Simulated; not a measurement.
# Bands by layer and vacuum level of monolayer GeS, strain +5 %, part 2 of 3

Aim: the bands that angle-resolved photoemission would see on monolayer GeS, strain +5 %, and the vacuum level.

DFT, PBEsol, plane-wave PAW, scalar-relativistic; PAW set soft_1.

So far, gap on the k-mesh (eV): step 2 (the crystal that the slab is cut from) 1.05.

**4. Layer-resolved bands, DOS and potential**

The main run: bands along the zone's path, the projected DOS and the planar potential.

input.yaml reads:

```yaml
crystal:
  lattice:
    - [3.8283, 0.0, 0.0]
    - [0.0, 4.51395, 0.0]
    - [0.0, 0.0, 17.6810398]
  atoms:
    - { symbol: Ge, position: [0.75, 0.6347319805, 0.5698028906] }
    - { symbol: S, position: [0.25, 0.9906680195, 0.5592829546] }
    - { symbol: S, position: [0.75, 0.4906680195, 0.4407170454] }
    - { symbol: Ge, position: [0.25, 0.1347319805, 0.4301971094] }
kpoints:
  mp_grid: { grid: [8, 6, 1] }
scf:
  occupations: { method: fermi_dirac, width: 0.02 }
  n_extra_bands: 8
hamiltonian:
  xc: pbesol
  pseudopotentials: { kind: paw, paw: { folder: soft_1 }, xc_functional: pbe }
output:
  forces: true
  write_potential: true
  volumetric_format: []
  dos:
    projected: true
    de: 0.05
    e_range: [-30, 12]
    method: { smearing: { sigma: 0.12, scheme: gaussian } }
  eigenstates:
    kpoints:
      - [0.5, 0.0, 0.0]
      - [0.45833333, 0.0, 0.0]
      - [0.41666667, 0.0, 0.0]
      - [0.375, 0.0, 0.0]
      - [0.33333333, 0.0, 0.0]
      - [0.29166667, 0.0, 0.0]
      # [... 40 more points ...]
      - [0.5, 0.08333333, 0.0]
      - [0.5, 0.04166667, 0.0]
    e_range: [-8.0, 6.0]
    unfold:
      supercell_matrix: [[1, 0, 0], [0, 1, 0], [0, 0, 1]]
      layers:
        axis: 3
        edges: [0.203966, 0.432827, 0.466065, 0.533935, 0.567173, 0.796034]
```

Run with:

```sh
> dft run input.yaml --threads 4 --pin off --max-ram 11264MiB --backend cpu --events-out ev --progress --plain --runs-dir out
```

Numbers of over 12 decimals in the logs are rounded to 6 here.

The log of the run:

```text
[...]
Crystal: 4 atoms, lattice volume = 305.542 Å³
Basis set: ecut = 420 eV, 5989 PW (Γ), exchange–correlation on 54×64×240 points (8 copies of the dense FFT grid, shifted against one another)
Bands: 28, of which v1, the nominal top of the filled ones, is band 20 counted from 1 (19 counted from 0)
Symmetry: 4 space group operations
[...]
k-points: 20 of 48 (time reversal used)
[...]
SCF iter   1: F=—  HF=-10277.967810 eV  |F-HF|=—  |Δ(HF+E_count)|=         —  Δρ=1.89e-2  dr2=1.73e0  ethr=3.10e-3  ⟨swp⟩=9.2  Hψ=3309  notcnv=0
[...]
SCF iter   8: F=-10277.509964 eV  HF=-10277.509964 eV  |F-HF|=2.51e-8  |Δ(HF+E_count)|=   2.43e-7  Δρ=3.45e-6  dr2=4.33e-8  ethr=2.50e-10  ⟨swp⟩=19.9  Hψ=5042  notcnv=0
SCF 1 converged in 8 iterations: F = -10277.509964 eV  dr2 = 4.33e-8
[...]
SCF converged after 8 iterations
Free energy (F): -10277.509964 eV
[...]
Internal energy: -10277.509964 eV  (E = F + TS)
E sigma→0 (E₀):  -10277.509964 eV
Fermi energy:    -1.040190 eV
[...]
--- Forces (eV/Å), atoms counted from 1 ---
  atom   1  Ge    -0.00000000     0.00978031     0.01509908
  atom   2  S      0.00000000    -0.00977285     0.01270543
  atom   3  S      0.00000000    -0.00977285    -0.01270543
  atom   4  Ge    -0.00000000     0.00978031    -0.01509908
  max |Σ_I F_I| component: 1.49e-5 eV/Å
--- Band table (eV; the first three rows and the last of 20) ---
  k-point 0: bands = [... 16 lower, -5.0085, -3.5350, -3.0607, -1.9253, 0.3368, 0.5293, 1.1238, 2.0551, ... 4 higher]
  k-point 1: bands = [... 16 lower, -4.7566, -3.5777, -2.6855, -2.2463, 0.5086, 0.6069, 0.7739, 1.7844, ... 4 higher]
  k-point 2: bands = [... 16 lower, -4.1008, -3.7617, -2.8094, -2.1499, -0.1419, 0.6022, 1.3501, 1.4842, ... 4 higher]
  k-point 19: bands = [... 16 lower, -5.2991, -5.2991, -2.8497, -2.8497, 1.7749, 1.7749, 2.5616, 2.5616, ... 4 higher]
```

Run time: 6.6 s. Hardware: 4 threads of Intel Xeon 6975P-C (Granite Rapids), shared host; peak memory 0.7 GiB.

Numbers from this step:

- free energy: -10277.5100 eV
- gap on the k-mesh: 1.783 eV
- ionisation potential, upper face: 5.263 eV
- upper vacuum level less the lowest empty level (Kohn–Sham affinity): 3.520 eV
- ionisation potential, lower face: 5.263 eV
- gap on the path: 1.743 eV

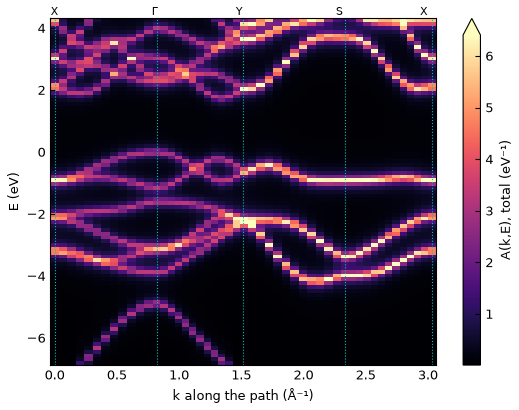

A(k,E), total over k along the path and E. Zero: valence-band maximum.

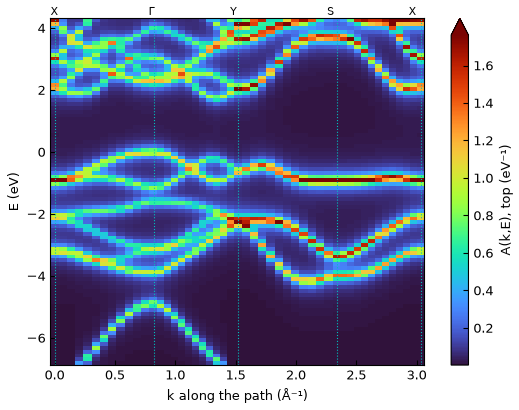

A(k,E), top over k along the path and E. Zero: valence-band maximum.

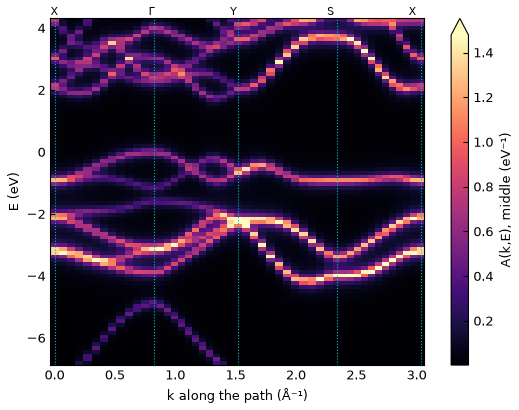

A(k,E), middle over k along the path and E. Zero: valence-band maximum.

Peaks of A(k,E) at the labelled points: for each region the eleven nearest the zero at most, each over 6 % of that point's highest, and the highest may be left out; weight and spread sum the levels within three half widths or 0.3 eV, so near peaks share levels. Peaks of the spectral function, the first 40 of 75 rows:

| point | weight on | E (eV) | A (1/eV) | weight near the peak | rms spread of levels (eV) |
| --- | --- | --- | --- | --- | --- |
| X | total | -3.19 | 6.405 | 2 | 0 |
| X | total | -2.09 | 6.452 | 2 | 0 |
| X | total | -0.91 | 6.398 | 2 | 0 |
| X | total | 2.11 | 6.459 | 2 | 0 |
| X | total | 3.05 | 6.484 | 2 | 0 |
| X | total | 4.21 | 6.42 | 2 | 0 |
| X | top | -3.19 | 1.298 | 0.405 | 0 |
| X | top | -2.09 | 1.414 | 0.437 | 0 |
| X | top | -0.91 | 1.852 | 0.58 | 0 |
| X | top | 2.11 | 1.719 | 0.532 | 0 |
| X | top | 3.05 | 1.67 | 0.514 | 0 |
| X | top | 4.21 | 1.973 | 0.616 | 0 |
| X | middle | -3.19 | 1.851 | 0.579 | 0 |
| X | middle | -2.09 | 1.591 | 0.493 | 0 |
| X | middle | -0.91 | 1.26 | 0.393 | 0 |
| X | middle | 2.11 | 1.039 | 0.322 | 0 |
| X | middle | 3.05 | 1 | 0.309 | 0 |
| X | middle | 4.21 | 0.85 | 0.264 | 0 |
| Γ | total | -4.89 | 3.244 | 1 | 0 |
| Γ | total | -3.87 | 3.323 | 1 | 0 |
| Γ | total | -3.11 | 5.553 | 2 | 0.04 |
| Γ | total | -1.61 | 3.366 | 1 | 0 |
| Γ | total | -1.13 | 3.376 | 1 | 0 |
| Γ | total | 0.01 | 3.243 | 1 | 0 |
| Γ | total | 2.27 | 3.963 | 2 | 0.096 |
| Γ | total | 2.45 | 4.013 | 2 | 0.096 |
| Γ | total | 3.05 | 3.388 | 1 | 0 |
| Γ | total | 3.99 | 3.328 | 1 | 0 |
| Γ | top | -4.89 | 0.935 | 0.289 | 0 |
| Γ | top | -3.87 | 0.989 | 0.302 | 0 |
| Γ | top | -3.13 | 1.009 | 0.359 | 0.04 |
| Γ | top | -1.61 | 0.759 | 0.224 | 0 |
| Γ | top | -1.13 | 0.884 | 0.263 | 0 |
| Γ | top | 0.01 | 1.107 | 0.343 | 0 |
| Γ | top | 2.27 | 1.19 | 0.522 | 0.093 |
| Γ | top | 2.45 | 0.894 | 0.522 | 0.093 |
| Γ | top | 3.05 | 0.83 | 0.245 | 0 |
| Γ | top | 3.99 | 0.692 | 0.205 | 0 |
| Γ | middle | -4.89 | 0.484 | 0.147 | 0 |
| Γ | middle | -3.87 | 0.847 | 0.257 | 0 |

The DOS has structure finer than the step of the table below, so its rows give means over 2.5 eV, whole bins alone (the curve runs from -26.0 to 5.41 eV). Peaks (eV: height): total -24.09: 78.6; S 3p -3.49: 3.93, -2.99: 2.49, -2.29: 3.60, -0.89: 2.95; Ge 4p 2.61: 4.11, 3.71: 3.60, 4.21: 2.32, 4.91: 3.23; Ge 4s -7.69: 3.53, -0.89: 1.01; S 3s -13.29: 1.10, -12.09: 3.21, 2.61: 0.473.

DOS against E, zero at the valence-band maximum; means over each step; values in states/eV/cell:

| E (eV) | total | S 3p | Ge 4p | Ge 4s | S 3s | Ge 3d |
| --- | --- | --- | --- | --- | --- | --- |
| -22.5 | 0.0203 | 1.1e-5 | 0 | 0 | 3.9e-6 | 0.0203 |
| -20.0 | 0 | 0 | 0 | 0 | 0 | 0 |
| -17.5 | 0 | 0 | 0 | 0 | 0 | 0 |
| -15.0 | 0.0186 | 3.2e-4 | 0.00188 | 0.00501 | 0.0113 | 0 |
| -12.5 | 1.58 | 0.0238 | 0.238 | 0.173 | 1.14 | 0.00265 |
| -10.0 | 0 | 0 | 0 | 0 | 0 | 0 |
| -7.5 | 1.37 | 0.385 | 0.0469 | 0.818 | 0.115 | 5.5e-4 |
| -5.0 | 0.758 | 0.374 | 0.184 | 0.133 | 0.0607 | 5.7e-4 |
| -2.5 | 2.69 | 1.88 | 0.655 | 0.0831 | 0.0394 | 0.00300 |
| 0.0 | 1.58 | 0.866 | 0.402 | 0.273 | 0.0132 | 6.4e-4 |
| 2.5 | 2.43 | 0.448 | 1.59 | 0.0537 | 0.144 | 5.4e-4 |

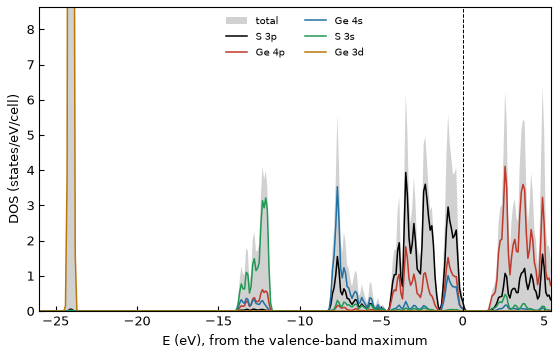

DOS, plotted against E. The peaks of deep states run off the scale.

Sums over each group's atoms; a table of it gives point samples, which can step over narrow peaks. The DOS of the group by E, zero at the valence-band maximum; 7 of 10 lines; values in states/eV:

| E (eV) | layer 1: S 3p | layer 2: S 3p | layer 1: Ge 4p | layer 2: Ge 4p | layer 1: Ge 4s | layer 2: Ge 4s | layer 1: S 3s |
| --- | --- | --- | --- | --- | --- | --- | --- |
| -15.0 | 0 | 0 | 0 | 0 | 0 | 0 | 0 |
| -12.5 | 0.0167 | 0.0167 | 0.168 | 0.168 | 0.105 | 0.105 | 0.795 |
| -10.0 | 0 | 0 | 0 | 0 | 0 | 0 | 0 |
| -7.5 | 0.398 | 0.398 | 0.0594 | 0.0594 | 0.863 | 0.863 | 0.0932 |
| -5.0 | 0.0214 | 0.0214 | 0.00232 | 0.00232 | 0.0461 | 0.0461 | 0.0278 |
| -2.5 | 0.935 | 0.935 | 0.300 | 0.300 | 0.0445 | 0.0445 | 0.0251 |
| 0.0 | 0.142 | 0.142 | 0.0407 | 0.0407 | 0.0341 | 0.0341 | 0.00271 |
| 2.5 | 0.322 | 0.322 | 1.38 | 1.38 | 0.0515 | 0.0515 | 0.162 |
| 5.0 | 0.509 | 0.509 | 1.03 | 1.03 | 0.0293 | 0.0293 | 0.0457 |

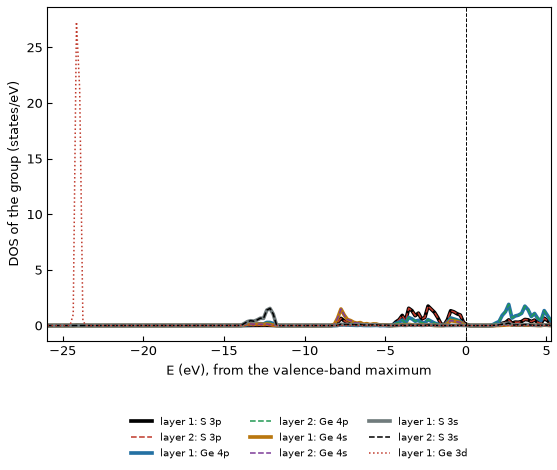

DOS of the group against E.

Simulated valence spectra by photon energy, shown to 13 eV, since a deeper line would dwarf them at some energies; the 100 % can be that line's tail at the edge; this run's widths, added to any smearing of the DOS itself: Gaussian 0.35 eV, Lorentzian 0.05 eV plus 0.03 an eV of depth. The intensity by binding energy, zero at the valence-band maximum; values in % of the maximum within 13 eV:

| binding energy (eV) | 21.2 eV | 60 eV | 150 eV | 1486.7 eV | 9251.7 eV |
| --- | --- | --- | --- | --- | --- |
| 0 | 16.0 | 17.1 | 17.7 | 10.7 | 7.60 |
| 2 | 83.0 | 81.5 | 84.4 | 33.7 | 9.54 |
| 4 | 52.7 | 47.0 | 49.6 | 27.5 | 11.9 |
| 6 | 5.42 | 16.9 | 15.2 | 17.6 | 19.6 |
| 8 | 14.4 | 39.5 | 35.2 | 45.7 | 59.9 |
| 10 | 0.349 | 3.07 | 4.39 | 3.48 | 2.50 |
| 12 | - | 83.7 | 63.1 | 83.4 | 63.4 |

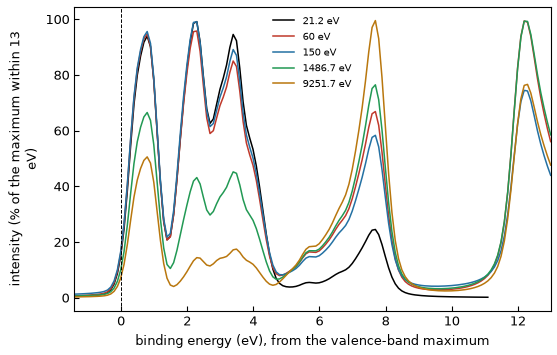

Intensity against binding energy.

Maxima picked by a test of local sharpness, so broad peaks and shoulders can be missing; peaks within 0.45 eV of a curve's cut are left out. Valence peaks, by row:

| photon energy (eV) | binding energy (eV) | height (% of the maximum within 13 eV) | main shell | its share (%) |
| --- | --- | --- | --- | --- |
| 21.2 | 7.665 | 24.72 | S 3p | 92.42 |
| 21.2 | 3.415 | 95.05 | S 3p | 76.06 |
| 21.2 | 2.265 | 100 | S 3p | 83.47 |
| 21.2 | 0.7649 | 94 | S 3p | 74.87 |
| 60 | 24.06 | 508.8 | Ge 3d | 99.87 |
| 60 | 12.21 | 100 | S 3s | 94.24 |
| 60 | 7.665 | 67.37 | Ge 4s | 50.55 |
| 60 | 3.415 | 85.46 | S 3p | 90.69 |
| 60 | 2.265 | 96.65 | S 3p | 92.59 |
| 60 | 0.7649 | 94.87 | S 3p | 79.53 |
| 150 | 24.06 | 2730 | Ge 3d | 99.98 |
| 150 | 12.21 | 74.93 | S 3s | 87.39 |
| 150 | 7.665 | 58.75 | Ge 4s | 43.92 |
| 150 | 3.415 | 89.59 | S 3p | 87.7 |
| 150 | 2.265 | 100 | S 3p | 90.72 |
| 150 | 0.7649 | 95.72 | S 3p | 79.9 |
| 1487 | 24.06 | 919.3 | Ge 3d | 99.95 |
| 1487 | 12.21 | 100 | S 3s | 86.95 |
| 1487 | 7.665 | 76.95 | Ge 4s | 78.92 |
| 1487 | 3.415 | 45.57 | S 3p | 45.65 |
| 1487 | 2.265 | 43.29 | S 3p | 55.49 |
| 1487 | 0.7649 | 66.56 | Ge 4s | 40.77 |
| 9252 | 24.06 | 40.32 | Ge 3d | 99.32 |
| 9252 | 12.26 | 77.03 | S 3s | 84.92 |
| 9252 | 7.665 | 100 | Ge 4s | 93.13 |
| 9252 | 3.465 | 17.61 | Ge 4s | 47.18 |
| 9252 | 2.315 | 14.55 | Ge 4s | 41.03 |
| 9252 | 0.7649 | 50.61 | Ge 4s | 82.23 |

From the valence-band maximum. Planar mean, electrostatic potential against z:

| z (Å) | planar mean, electrostatic potential (eV) |
| --- | --- |
| 0 | 5.26 |
| 2 | 5.26 |
| 4 | 5.26 |
| 6 | 4.91 |
| 8 | -6.59 |
| 10 | -7.27 |
| 12 | 5.12 |
| 14 | 5.26 |
| 16 | 5.26 |

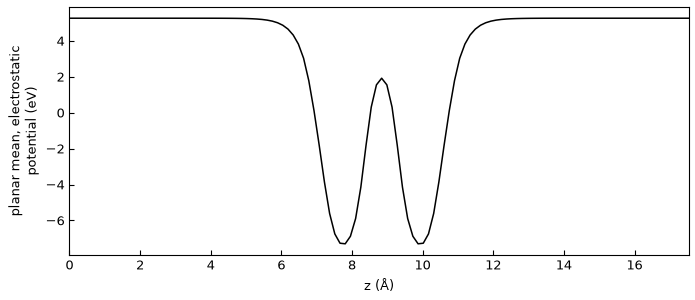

Planar mean, electrostatic potential against z.

The intensity has structure finer than the step of the table below, so its rows give means over 2 eV, whole bins alone (the curve runs from -26.0 to 1.41 eV). Peaks (eV: height): Ge K-beta valence -12.5: 28.5, -3.0: 100.0; Ge K-beta valence, E along x -12.4: 30.9, -3.2: 108; Ge K-beta valence, E along y -12.5: 25.6, -2.9: 99.4; Ge K-beta valence, E along z -12.6: 29.2, -0.8: 128; Ge L3-N1 -12.9: 19.4, -7.6: 99.8, -0.7: 42.4.

Shapes are the site's partial DOS without matrix elements, which overweights lines from ligand s bands. Table of intensity by emission energy less the core level's binding energy, zero at the valence-band maximum; means over each step; 7 of 10 lines; values in % of the unpolarised maximum:

| emission energy less the core level's binding energy (eV) | Ge K-beta valence | Ge K-beta valence, E along x | Ge K-beta valence, E along y | Ge K-beta valence, E along z | Ge L3-N1 | S K-beta | S K-beta, E along x |
| --- | --- | --- | --- | --- | --- | --- | --- |
| -24 | 0.823 | 0.812 | 0.778 | 0.878 | 0.286 | 0.351 | 0.344 |
| -22 | 1.05 | 1.04 | 0.996 | 1.13 | 0.382 | 0.200 | 0.197 |
| -20 | 1.48 | 1.47 | 1.39 | 1.59 | 0.550 | 0.208 | 0.206 |
| -18 | 2.39 | 2.39 | 2.22 | 2.57 | 0.900 | 0.272 | 0.269 |
| -16 | 5.06 | 5.02 | 4.61 | 5.53 | 2.06 | 0.405 | 0.395 |
| -14 | 16.4 | 16.5 | 14.8 | 17.9 | 11.3 | 1.08 | 0.969 |
| -12 | 24.5 | 26.7 | 22.0 | 24.9 | 13.7 | 1.64 | 1.55 |
| -10 | 11.4 | 12.3 | 10.7 | 11.3 | 10.7 | 2.36 | 2.53 |
| -8 | 13.8 | 14.8 | 13.8 | 12.8 | 71.0 | 17.1 | 18.8 |
| -6 | 25.9 | 28.3 | 26.9 | 22.4 | 43.1 | 15.3 | 15.6 |
| -4 | 77.1 | 86.8 | 77.9 | 66.4 | 15.9 | 60.0 | 65.8 |
| -2 | 91.7 | 79.6 | 91.5 | 104 | 20.1 | 87.5 | 81.5 |
| 0 | 56.4 | 24.8 | 51.5 | 92.8 | 24.8 | 42.4 | 31.7 |

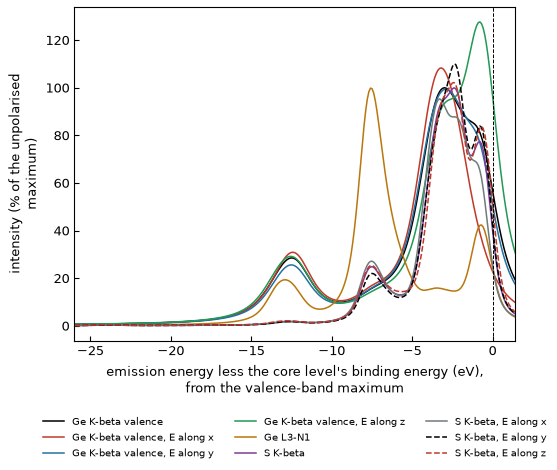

Intensity against emission energy less the core level's binding energy.

(Part 2 of 3 ends here.)

[Logs are printed without paths, hosts, clocks, repeated set-up lines and the standing remarks that a program may print on its own settings, such as how far it seeks lower states.]

[Hosts, paths, dates, database ids (printed as entryN), source tags and the programs' standing remarks are cut or masked in the printed files.]

[Maps of the electrostatic potential energy from the program leave out the sawtooth potential of an applied field or a dipole correction, so their vacuum need not be flat; work functions include it.]
